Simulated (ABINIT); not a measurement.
BiPt: positron calculation (part 1 of 2)

BiPt (P6₃/mmc, 4 atoms in the cell), computed with Kohn-Sham DFT of a periodic cell, LDA, JTH PAW LDA v2.0 sp, no spin polarisation (ABINIT 10.8.3).

The structure derives from an entry of the Crystallography Open Database.

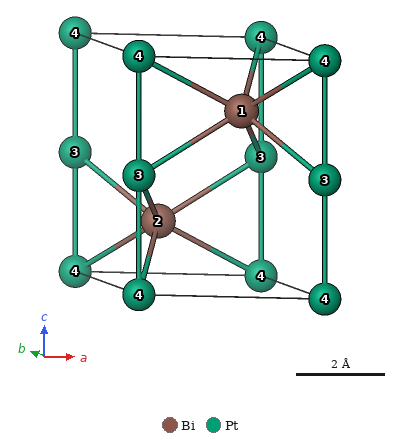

Figure 1. The structure as given in the input (ball-and-stick view of the cell of the calculation, seen slightly off an axis; atoms are numbered from 1 in the order of the input). An atom can appear more than once, as a periodic image. Near neighbours in the periodic cell (some may lie outside the picture): Bi has 6 Pt at 2.84 Å; Pt has 6 Bi at 2.84 Å and 2 Pt at 2.75 Å.

## Results in brief

- outcome: converged
- space group (tolerance 0.01 Å): P6₃/mmc (194)
- electrons treated: 30
- free energy: −1794.9394 eV
- positron lifetime (one of the program's estimates): 194.3 ps
- gap on the k-point mesh: none (metallic)
- pressure: 3.01 GPa
- largest force (length of the vector): under 0.001 eV/Å
- hardware: 1 thread of Intel Xeon (Sapphire Rapids), 16 GiB of memory available, shared host
- wall time: 16 s
- peak memory: 0.08 GiB

## Remarks

Points of doubt noted for this run: cutoff too low for stress; PAW basis incomplete for positron. Spin–orbit coupling is left out, which matters for Bi and Pt.

## Input file
```
# Datasets
ndtset 2

# Pseudopotentials
pp_dirpath "./"
pseudos "Bi.LDA_PW-JTH_sp.xml, Pt.LDA_PW-JTH.xml"

# Structure
acell 8.1541682278 8.1541682277 10.3745964242
rprim
     1.0000000000     0.0000000000     0.0000000000
    -0.5000000000     0.8660254038     0.0000000000
     0.0000000000     0.0000000000     1.0000000000
ntypat 2
znucl 83 78
natom 4
typat 1 1 2 2
xred
            2/3            1/3            3/4
            1/3            2/3            1/4
            0.0            0.0            1/2
            0.0            0.0            0.0

# Plane-wave basis
ecut 12.0
pawecutdg 24.0

# Exchange and correlation
ixc 7

# SCF cycle
nstep 80

# Output
iomode 3
prteig 0
prtebands 0
prtwf 0

# Dataset 1: electrons
kptopt1 1
ngkpt1 5 5 4
nshiftk1 1
shiftk1 0.0 0.0 0.0
nband1 19
occopt1 6
tsmear1 0.00499791
tolvrs1 1.0e-10
prtden1 1

# Dataset 2: positron in the electrons' density
positron2 1
ixcpositron2 3
getden2 1
kptopt2 0
nkpt2 1
kpt2 0.0 0.0 0.0
nband2 1
occopt2 2
occ2 1.0
posocc2 1.0
toldfe2 1.0e-7
nline2 10
nnsclo2 2
optforces2 0
optstress2 0
prtden2 0
```

Command:
```bash
abinit run.abi > log 2>&1
```

## Log
```
.Version 10.8.3 of ABINIT
 DATASET    1 : space group P6_3/m m c (#194); Bravais hP (primitive hexag.)
================================================================================
 Values of the parameters that define the memory need for DATASET  1.
     intxc =       0    ionmov =       0      iscf =      17    lmnmax =      18
     lnmax =       6     mgfft =      36  mpssoang =       3    mqgrid =    3001
     natom =       4  nloc_mem =       2    nspden =       1   nspinor =       1
    nsppol =       1      nsym =      24    n1xccc =       1    ntypat =       2
    occopt =       6   xclevel =       1
       mpw =        1194          nfft =       26244          nkpt =          15
 PAW method is used; the additional fine FFT grid is defined by:
   mgfftf=        48    nfftf =     62208
================================================================================
================================================================================

 DATASET    2 : space group P6_3/m m c (#194); Bravais hP (primitive hexag.)
================================================================================
 Values of the parameters that define the memory need for DATASET  2.
     intxc =       0    ionmov =       0      iscf =      17    lmnmax =      18
     lnmax =       6     mgfft =      36  mpssoang =       3    mqgrid =    3001
     natom =       4  nloc_mem =       2    nspden =       1   nspinor =       1
    nsppol =       1      nsym =      24    n1xccc =       1    ntypat =       2
    occopt =       2   xclevel =       1
       mpw =         597          nfft =       26244          nkpt =           1
 PAW method is used; the additional fine FFT grid is defined by:
   mgfftf=        48    nfftf =     62208
================================================================================
================================================================================

--------------------------------------------------------------------------------
------------- Echo of variables that govern the present computation ------------
--------------------------------------------------------------------------------
 -outvars: echo values of preprocessed input variables --------
            acell      8.1541682278E+00  8.1541682277E+00  1.0374596424E+01 Bohr
              amu      2.08980370E+02  1.95080000E+02
             ecut      1.20000000E+01 Hartree
           getden1          0
           getden2          1
              ixc           7
      ixcpositron1          1
      ixcpositron2          3
           jdtset        1    2
           kptopt1          1
           kptopt2          0
         kptrlatt        5    0    0      0    5    0      0    0    4
          kptrlen1     4.07708411E+01
          kptrlen2     3.00000000E+01
            natom           4
            nband1         19
            nband2          1
           ndtset           2
            ngfft          27      27      36
          ngfftdg          36      36      48
             nkpt1         15
             nkpt2          1
            nline1          4
            nline2         10
           nnsclo1          0
           nnsclo2          2
            nstep          80
             nsym          24
           ntypat           2
           occopt1          6
           occopt2          2
        optforces1          2
        optforces2          0
        optstress1          1
        optstress2          0
        pawecutdg      2.40000000E+01 Hartree
         positron1          0
         positron2          1
           prtden1          1
           prtden2          0
        prtebands           0
           prteig           0
            prtwf           0
            rprim      1.0000000000E+00  0.0000000000E+00  0.0000000000E+00
                      -5.0000000000E-01  8.6602540380E-01  0.0000000000E+00
                       0.0000000000E+00  0.0000000000E+00  1.0000000000E+00
           shiftk1     0.00000000E+00  0.00000000E+00  0.00000000E+00
           shiftk2     5.00000000E-01  5.00000000E-01  5.00000000E-01
          spgroup         194
           toldfe1     0.00000000E+00 Hartree
           toldfe2     1.00000000E-07 Hartree
           tolvrs1     1.00000000E-10
           tolvrs2     0.00000000E+00
           tsmear1     4.99791000E-03 Hartree
           tsmear2     1.00000000E-02 Hartree
            typat      1  1  2  2
           useylm           1
           xangst      2.1574999986E+00  1.2456332049E+00  4.1174999972E+00
                       1.7639161967E-11  2.4912664099E+00  1.3724999991E+00
                       0.0000000000E+00  0.0000000000E+00  2.7449999981E+00
                       0.0000000000E+00  0.0000000000E+00  0.0000000000E+00
            xcart      4.0770841139E+00  2.3539056107E+00  7.7809473181E+00
                       3.3333185209E-11  4.7078112214E+00  2.5936491060E+00
                       0.0000000000E+00  0.0000000000E+00  5.1872982121E+00
                       0.0000000000E+00  0.0000000000E+00  0.0000000000E+00
             xred      6.6666666667E-01  3.3333333333E-01  7.5000000000E-01
                       3.3333333333E-01  6.6666666667E-01  2.5000000000E-01
                       0.0000000000E+00  0.0000000000E+00  5.0000000000E-01
                       0.0000000000E+00  0.0000000000E+00  0.0000000000E+00
            znucl       83.00000   78.00000

================================================================================

 chkinp: Checking input parameters for consistency, jdtset=   1.

 chkinp: Checking input parameters for consistency, jdtset=   2.

================================================================================
== DATASET  1 ==================================================================

--- !DatasetInfo
iteration_state: {dtset: 1, }
dimensions: {natom: 4, nkpt: 15, mband: 19, nsppol: 1, nspinor: 1, nspden: 1, mpw: 1194, }
cutoff_energies: {ecut:  12.0, pawecutdg:  24.0, }
electrons: {nelect:   3.00000000E+01, charge:   0.00000000E+00, occopt:   6.00000000E+00, tsmear:   4.99791000E-03, }
meta: {optdriver: 0, ionmov: 0, optcell: 0, iscf: 17, paral_kgb: 0, }
...

 Exchange-correlation functional for the present dataset will be:
  LDA: Perdew-Wang 92 LSD fit to Ceperley-Alder data - ixc=7
  J.P.Perdew and Y.Wang, PRB 45, 13244 (1992)

 Real(R)+Recip(G) space primitive vectors, cartesian coordinates (Bohr,Bohr^-1):
 R(1)=  8.1541682  0.0000000  0.0000000  G(1)=  0.1226367  0.0708043  0.0000000
 R(2)= -4.0770841  7.0617168  0.0000000  G(2)=  0.0000000  0.1416086  0.0000000
 R(3)=  0.0000000  0.0000000 10.3745964  G(3)=  0.0000000  0.0000000  0.0963893
 Unit cell volume ucvol=  5.9739444E+02 bohr^3
 Angles (23,13,12)=  9.00000000E+01  9.00000000E+01  1.20000000E+02 degrees

 Coarse grid specifications (used for wave-functions):

 getcut: wavevector=  0.0000  0.0000  0.0000  ngfft=  27  27  36
         ecut(hartree)=     12.000   => boxcut(ratio)=   2.04675

 Fine grid specifications (used for densities):

 getcut: wavevector=  0.0000  0.0000  0.0000  ngfft=  36  36  48
         ecut(hartree)=     24.000   => boxcut(ratio)=   2.00194

--- Pseudopotential description ------------------------------------------------
- pspini: atom type   1  psp file is ./Bi.LDA_PW-JTH_sp.xml
 Pseudopotential format is: paw10
 basis_size (lnmax)=  4 (lmn_size=  8), orbitals=   0   0   1   1
 Spheres core radius: rc_sph= 2.90574018
 Shapefunction is SIN type: shapef(r)=[sin(pi*r/rshp)/(pi*r/rshp)]**2
 Radius for shape functions =  2.20555141
 Compensation charge density is not taken into account in XC energy/potential

- pspini: atom type   2  psp file is ./Pt.LDA_PW-JTH.xml
 Pseudopotential format is: paw10
 basis_size (lnmax)=  6 (lmn_size= 18), orbitals=   0   0   1   1   2   2
 Spheres core radius: rc_sph= 2.51621648
 Shapefunction is SIN type: shapef(r)=[sin(pi*r/rshp)/(pi*r/rshp)]**2
 Radius for shape functions =  2.25451594
 Compensation charge density is not taken into account in XC energy/potential

   8.29137593E+03                                ecore*ucvol(ha*bohr**3)
--------------------------------------------------------------------------------

================================================================================

--- !BeginCycle
iteration_state: {dtset: 1, }
solver: {iscf: 17, nstep: 80, nline: 4, wfoptalg: 10, }
tolerances: {tolvrs: 1.00E-10, }
...

     iter   Etot(hartree)      deltaE(h)  residm     nres2
 ETOT  1  -65.840579295796    -6.584E+01 3.629E-02 5.256E+00
 ETOT  2  -66.026159260492    -1.856E-01 6.136E-03 4.172E+00
 ETOT  3  -65.955370710707     7.079E-02 3.933E-03 3.253E-01
 ETOT  4  -65.962641469678    -7.271E-03 2.111E-03 3.588E-02
 ETOT  5  -65.962830614089    -1.891E-04 1.863E-03 8.496E-03
 ETOT  6  -65.962835810545    -5.196E-06 7.775E-04 3.910E-03
 ETOT  7  -65.962802577011     3.323E-05 3.541E-04 5.451E-04
 ETOT  8  -65.962805272769    -2.696E-06 1.468E-04 1.360E-05
 ETOT  9  -65.962805701665    -4.289E-07 1.165E-04 1.782E-05
 ETOT 10  -65.962805649221     5.244E-08 3.889E-05 7.498E-06
 ETOT 11  -65.962805616117     3.310E-08 5.057E-05 8.492E-07
 ETOT 12  -65.962805617248    -1.131E-09 1.826E-05 1.334E-08
 ETOT 13  -65.962805617483    -2.353E-10 2.755E-05 9.496E-10
 ETOT 14  -65.962805617548    -6.477E-11 9.824E-06 2.269E-09
 ETOT 15  -65.962805617534     1.381E-11 1.494E-05 1.243E-09
 ETOT 16  -65.962805617526     8.853E-12 5.281E-06 4.931E-11

 At SCF step   16       nres2   =  4.93E-11 < tolvrs=  1.00E-10 =>converged.

 Cartesian components of stress tensor (hartree/bohr^3)
  sigma(1 1)= -1.24194275E-04  sigma(3 2)=  0.00000000E+00
  sigma(2 2)= -1.24194275E-04  sigma(3 1)=  0.00000000E+00
  sigma(3 3)= -5.90078528E-05  sigma(2 1)= -1.63619638E-13

--- !ResultsGS
iteration_state: {dtset: 1, }
comment   : Summary of ground state results
lattice_vectors:
- [  8.1541682,   0.0000000,   0.0000000, ]
- [ -4.0770841,   7.0617168,   0.0000000, ]
- [  0.0000000,   0.0000000,  10.3745964, ]
lattice_lengths: [   8.15417,    8.15417,   10.37460, ]
lattice_angles: [ 90.000,  90.000, 120.000, ] # degrees, (23, 13, 12)
lattice_volume:   5.9739444E+02
convergence: {deltae:  8.853E-12, res2:  4.931E-11, residm:  5.281E-06, diffor: null, }
etotal    :  -6.59628056E+01
entropy   :   0.00000000E+00
fermie    :  -6.89790727E-02
cartesian_stress_tensor: # hartree/bohr^3
- [ -1.24194275E-04,  -1.63619638E-13,   0.00000000E+00, ]
- [ -1.63619638E-13,  -1.24194275E-04,   0.00000000E+00, ]
- [  0.00000000E+00,   0.00000000E+00,  -5.90078528E-05, ]
pressure_GPa:   3.0146E+00
xred      :
- [  6.6667E-01,   3.3333E-01,   7.5000E-01, Bi]
- [  3.3333E-01,   6.6667E-01,   2.5000E-01, Bi]
- [  0.0000E+00,   0.0000E+00,   5.0000E-01, Pt]
- [  0.0000E+00,   0.0000E+00,   0.0000E+00, Pt]
cartesian_forces: # hartree/bohr
- [ -0.00000000E+00,  -7.24473389E-28,  -0.00000000E+00, ]
- [ -0.00000000E+00,   8.00733746E-28,  -0.00000000E+00, ]
- [ -0.00000000E+00,  -3.81301784E-29,  -0.00000000E+00, ]
- [ -0.00000000E+00,  -3.81301784E-29,  -0.00000000E+00, ]
force_length_stats: {min:   3.81301784E-29, max:   8.00733746E-28, mean:   4.00366873E-28, }
...

 Integrated electronic density in atomic spheres:
 ------------------------------------------------
 Atom  Sphere_radius  Integrated_density
    1        2.90574          3.73196290
    2        2.90574          3.73196290
    3        2.51622          8.68017876
    4        2.51622          8.68017876

================================================================================

 ----iterations are completed or convergence reached----

 Mean square residual over all n,k,spin=   43.934E-09; max=  52.811E-07
 reduced coordinates (array xred) for    4 atoms
       0.666666666667      0.333333333333      0.750000000000
       0.333333333333      0.666666666667      0.250000000000
       0.000000000000      0.000000000000      0.500000000000
       0.000000000000      0.000000000000      0.000000000000
 rms dE/dt=  2.2095E-27; max dE/dt=  4.8468E-27; dE/dt below (all hartree)
    1       0.000000000000      0.000000000000      0.000000000000
    2       0.000000000000     -0.000000000000      0.000000000000
    3       0.000000000000      0.000000000000      0.000000000000
    4       0.000000000000      0.000000000000      0.000000000000
```
